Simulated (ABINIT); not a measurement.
RbCl (Fm-3m): least direct gap against volume

The cell of RbCl (Fm-3m) is scaled evenly and the response computed anew at each volume, on one mesh.

It takes space group Fm-3m (No. 225, cubic). The conventional cell has a = 6.548 Å, b = 6.548 Å, c = 6.548 Å, α = 90.00°, β = 90.00°, γ = 90.00°. Around Rb on site a lie 6 Cl at 3.27 Å. Cl on site b has 6 Rb at 3.27 Å as nearest neighbours.

Method: ABINIT 10.8.3, PBE, independent particles, k-mesh 9×9×9, Lorentzian half width 0.04 eV.

Launch of the response step: `optic optic.abi`. The series took 3.6 min in all, its band step included, on 4 threads of Arm Neoverse V2 (shared host).

```
V/V₀  V (Å³, primitive cell)  least direct gap (eV)
0.94                   65.98                  5.258
0.97                   68.08                      ?
1.00                   70.19                  5.049
1.03                   72.29                  4.954
1.06                   74.40                  4.864
```

For small changes the quantity should be close to linear in ln V.

Working, on the rows shown:

| x = ln(V/V₀) | y = least direct gap |
| --- | --- |
| -0.0618754 | 5.258 |
| 0 | 5.049 |
| 0.0295588 | 4.954 |
| 0.0582689 | 4.864 |

Means: x̄ = 0.0064881, ȳ = 5.0312. Σ(x − x̄)(y − ȳ) = -0.02606, Σ(x − x̄)² = 0.007929. Slope = -0.02606 / 0.007929 = -3.286; intercept = ȳ − slope · x̄ = 5.0526. The line misses the rows shown by at most 0.0036 eV.

Question: What does the fit predict for the withheld row, and how well does it do?

Answer: At x = -0.030459 the line gives y = 5.1527 eV. The run gave 5.150 eV, so the interpolation is off by 0.0027 eV, 0.7 % of the range in the table.

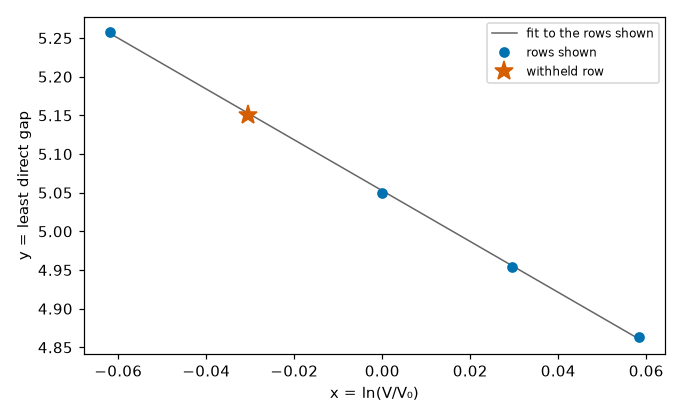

Between the rows on either side of x = 0 the slope is (4.954 − 5.15) / (0.029559 − (-0.030459)) = -3.266. That is a volume deformation potential of -3.3 eV: the least direct gap on this mesh widens by 33 meV for each per cent of compression. The cell comes from an older database entry, whose edges can be off by a per cent or so. PBE gaps are as a rule too small. Spin-orbit coupling is left out.

[Logs are printed without paths, hosts, clocks, repeated set-up lines and the standing remarks that a program may print on its own settings, such as how far it seeks lower states.]
